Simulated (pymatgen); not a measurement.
# Which form of Mg₃ZnO₄?

Mg₃ZnO₄ is shown here in two structures: orthorhombic Cmmm with a = 6.046 Å, b = 8.553 Å and c = 3.028 Å, and tetragonal P4/mmm with a = 3.026 Å and c = 8.553 Å; both cells were computed by DFT. Both patterns are computed, not measured: kinematic X-ray intensities for Cu Kα₁ radiation (1.5406 Å) from 5° to 70°, with the atoms at rest and neutral spherical atoms. Lines under 2 % of the strongest are left out.

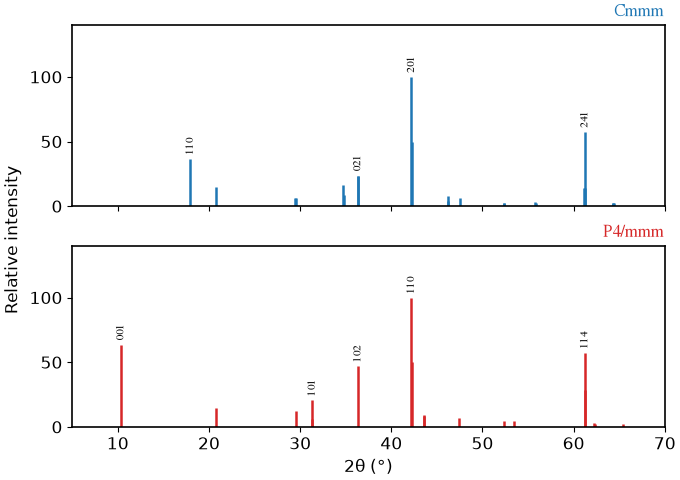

A line at 17.95° (37 %) points to Cmmm: P4/mmm has none within 0.6° of it. A line at 10.33° (63 %) points to P4/mmm: Cmmm has none within 0.6° of it. Both take about 9.8 Å³ an atom, so the density would hardly tell them apart. The simulation doesn't tell which of the two is stable.

Wall times of the underlying runs (pymatgen, X-ray powder pattern, Mg3ZnO4): 2 runs, 1.4 s each, on 1 thread of Arm Neoverse V1, shared host.
